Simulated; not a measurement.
## Single-point calculation of BP

The run: single-point calculation of BP (P6₃mc, 4 atoms in the cell). Method and program: DFT, PBE, plane waves, PAW, no spin polarisation.

The structure derives from a Materials Project entry. The geometry comes from this level: r2SCAN. It belongs to a series of runs on one base structure; here: scf.occupations = tetrahedron. Figures and captions count atoms from 1; the log counts them from 0 in places.

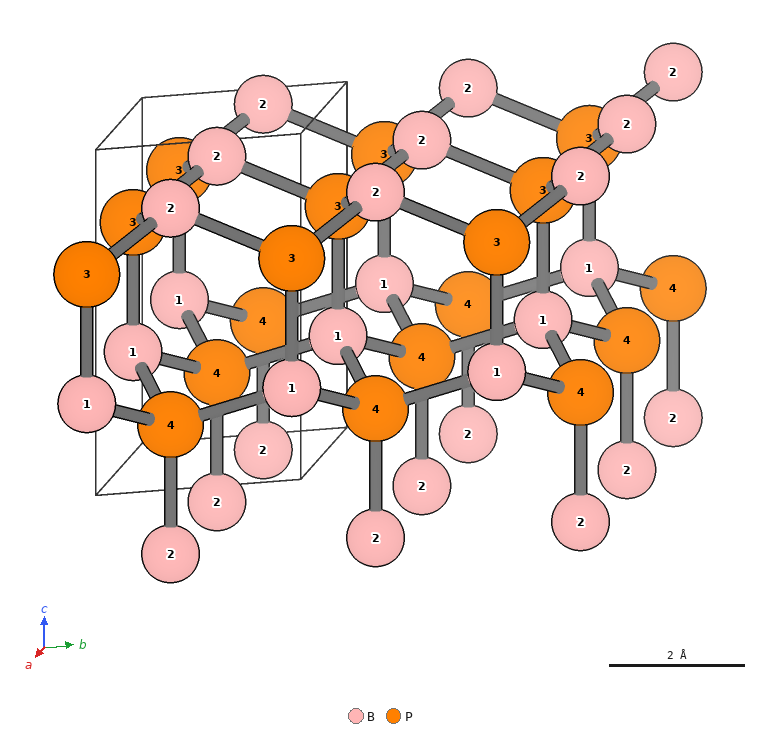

Figure 1. The structure (ball-and-stick view of the cell of the calculation, repeated 3 × 3 × 1, seen slightly off an axis; atoms are numbered from 1 in the order of the input).

**Input**
```yaml
crystal:
  lattice:
    - [3.1908163053, 0.0, 0.0]
    - [-1.5954081527, 2.7633279792, 0.0]
    - [0.0, 0.0, 5.2953658014]
  atoms:
    - { symbol: B, position: [0.6666666667, 0.3333333333, 0.5004301983] }
    - { symbol: B, position: [0.3333333333, 0.6666666667, 0.0004301983] }
    - { symbol: P, position: [0.6666666667, 0.3333333333, 0.8745698017] }
    - { symbol: P, position: [0.3333333333, 0.6666666667, 0.3745698017] }
kpoints:
  mp_grid: { grid: [6, 6, 4] }
hamiltonian:
  xc: pbe
scf:
  occupations: { method: tetrahedron }
  n_extra_bands: 5
output:
  forces: true
  stress: true
  eigenvalues: true
```

Run on 4 threads of Arm Neoverse N1, 16 GiB of memory available, shared host.

Launch command:
```bash
dft run input.yaml --threads 4 --pin off --max-ram 4608MiB --backend cpu --events-out ev --progress --plain --runs-dir out
```

**What the program printed**
```
Warning: output.forces, output.stress, relax.cell or npt_langevin: where a Kohn–Sham band that disperses or a degenerate level is filled in part under the method tetrahedron, the forces or the stress that this run publishes need not agree with its energy (scf.occupations.method in the input reference, under Limitations); prefer a smearing scheme for the forces or the stress
scf.n_extra_bands = 5 over 8 filled bands (N_el = 16.0): the run solves 13 bands
Engine: dft, aarch64-unknown-linux-gnu
Pseudopotentials: kind: paw
Pseudopotential: B, paw, valence charge 3, recommended cutoff 420 eV (normal), B.paw
Pseudopotential: P, paw, valence charge 5, recommended cutoff 420 eV (normal), P.paw
Functional definition: PBE
  parameter kappa = 0.804
  parameter beta = 0.06672455060314922
  exchange = pbe_x(kappa = kappa, mu = beta*pi^2/3)
  correlation = pbe_c(beta = beta)
Crystal: 4 atoms, lattice volume = 46.691 Å³
Basis set: ecut = 420 eV, 917 PW (Γ), exchange–correlation on 48×48×72 points (8 copies of the dense FFT grid, shifted against one another)
Bands: 13, of which v1, the nominal top of the filled ones, is band 8 counted from 1 (7 counted from 0)
Symmetry: 12 space group operations
Space group: P63mc (ITA 186), of the structure as read, at distance tolerance 3.6e-5 Å
k-points: 21 of 144 (time reversal used)
Non-local potential: B, projectors of the file, l = 0: 2, l = 1: 2, l = 2: 1
Non-local potential: P, projectors of the file, l = 0: 2, l = 1: 2, l = 2: 2
PAW form: soft (Blöchl's): semilocal exchange-correlation on the pseudo side does not see the compensation charge
PAW one-centre angular grid: B, 110 points (default); XC on 64 Gauss nodes
PAW one-centre angular grid: P, 110 points (default); XC on 64 Gauss nodes
Initial density: superposition of atomic densities (neutral atoms: chi_scale 0, normalization atom), corrected by the library's trained network
Initial wavefunctions: pseudopotential atomic-orbital guess
Functional: x = pbe(κ = 0.804, μ = 0.2195149727645171), c = pbe(β = 0.06672455060314922)
SCF iter   1: F=—  HF=-1824.828102 eV  |F-HF|=—  |Δ(HF+E_count)|=         —  Δρ=1.70e-3  dr2=7.33e-4  ethr=1.77e-3  ⟨swp⟩=6.6  Hψ=1976  notcnv=0
preconditioner: auto → none  [insulator: Δε(μ)=1.033 eV  Ē_g=11.220 eV  n_scr=8 (ndim 8)  ℏωp=21.7 eV  f_vac=0.000  ε∞_Penn≈4.8]
SCF iter   2: F=—  HF=-1824.828640 eV  |F-HF|=—  |Δ(HF+E_count)|=   5.38e-4  Δρ=8.34e-4  dr2=1.88e-4  ethr=4.58e-6  ⟨swp⟩=2.7  Hψ=722  notcnv=0  defer=21
SCF iter   3: F=—  HF=-1824.828676 eV  |F-HF|=—  |Δ(HF+E_count)|=   3.59e-5  Δρ=3.25e-4  dr2=2.38e-5  ethr=1.17e-6  ⟨swp⟩=2.5  Hψ=486  notcnv=0  defer=21
SCF iter   4: F=—  HF=-1824.828693 eV  |F-HF|=—  |Δ(HF+E_count)|=   1.67e-5  Δρ=7.25e-5  dr2=2.15e-6  ethr=1.49e-7  ⟨swp⟩=3.2  Hψ=488  notcnv=0  defer=21
SCF iter   5: F=-1824.828693 eV  HF=-1824.828693 eV  |F-HF|=4.01e-9  |Δ(HF+E_count)|=   2.19e-7  Δρ=5.32e-6  dr2=8.82e-9  ethr=6.25e-10  ⟨swp⟩=5.3  Hψ=1509  notcnv=0
SCF 1 converged in 5 iterations: F = -1824.828693 eV  dr2 = 8.82e-9
  greatest PAW one-centre occupation: 0.774 electrons in one spin orbital (limit 2), on the P atom at site 2 (counted from 0), in its partial waves of l = 0
SCF converged after 5 iterations
Stability not checked: this state was not tested for a lower state beside it, because cold or Methfessel-Paxton smearing, or corrected tetrahedra, fill the levels in a way that the test cannot read (fill_not_monotonic; see scf.lower_state_search)
Free energy (F): -1824.828693 eV
Harris-Foulkes:  -1824.828693 eV  (|F-HF|=4.01e-9)
Internal energy: -1824.828693 eV  (E = F + TS)
E sigma→0 (E₀):  -1824.828693 eV
Fermi energy:    9.583899 eV
--- Per-component energies (eV) ---
  E_band       = 44.556460
  E_kinetic    = 243.596594
  E_local      = -137.084608  (includes V_loc(G=0)·N_el)
  E_nonlocal   = 90.005989
  E_hartree    = 34.790194
  E_xc         = -189.763235
  E_vxc        = -201.125313  (∫ρ·V_xc dr)
  E_paw        = -1295.928268  (= ΣΔE_a)
  E_vpaw       = -20.416480  (= ΣTr[D̂ρ^β])
  E_aug_tail   = 0.000001  (compensation charges beyond the density's cutoff)
  E_ewald      = -570.445360
  E_smearing   = -0.000000  (= −TS)
  E_closure    = 0.000000  (closes the sum)
  Σ components = -1824.828693   (vs F -1824.828693, Δ=0.00e0)
--- Forces (eV/Å), atoms counted from 1 ---
  atom   1  B     -0.00000000    -0.00000000    -0.01302926
  atom   2  B      0.00000000     0.00000000    -0.01302926
  atom   3  P     -0.00000000    -0.00000000     0.01303385
  atom   4  P     -0.00000000     0.00000000     0.01303385
  max |Σ_I F_I| component: 9.17e-6 eV/Å
--- Stress (GPa, compression-positive) ---
        1.545277       0.000000       0.000000
        0.000000       1.545277       0.000000
        0.000000       0.000000       0.871976
  P = ⅓ Tr σ = 1.3208 GPa (13.208 kbar)
--- Band table (eV; the first three rows and the last of 21) ---
  k-point 0: bands = ["-6.2010", "-2.9742", "0.2245", "7.4696", "7.4696", "9.1430", "9.5839", "9.5839", "12.3274", "12.3274", "12.7736", "12.7840", "15.3351"]
  k-point 1: bands = ["-5.9259", "-3.8907", "1.6460", "7.3045", "7.6876", "7.6876", "9.1124", "9.1124", "12.7824", "12.7824", "12.9272", "13.3459", "14.7850"]
  k-point 2: bands = ["-5.1195", "-5.1195", "4.3360", "4.3360", "8.2969", "8.2969", "8.2969", "8.2969", "13.2685", "13.2685", "13.7317", "13.7317", "13.7317"]
  k-point 20: bands = ["-1.5597", "-1.5597", "0.8675", "0.8675", "3.1164", "3.1164", "6.7284", "6.7284", "12.7170", "12.7170", "14.4553", "14.4553", "17.7307"]
```

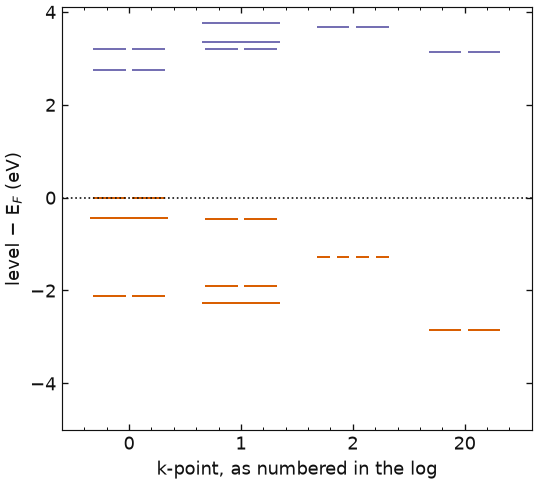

Figure 2. Kohn–Sham levels near the Fermi level (dotted) at the few k-points that the log prints; levels within 0.02 eV of each other stand side by side. Among these points the highest filled and lowest empty levels are 2.74 eV apart; the gap on the full mesh, 1.04 eV, has an edge at a point that isn't printed.

**Summary**

| quantity | value |
| --- | --- |
| outcome | converged |
| space group (tolerance 0.01 Å) | P6₃mc (186) |
| electrons treated | 16 |
| free energy | −1824.8287 eV |
| Fermi energy | 9.584 eV |
| gap on the k-point mesh | 1.04 eV |
| pressure | 1.32 GPa |
| largest force (length of the vector) | 0.013 eV/Å |
| wall time | 0.74 s (CPU time 2.3 s) |
| peak memory | 0.29 GiB |

Settings chosen away from the usual ones: scf.occupations = tetrahedron.
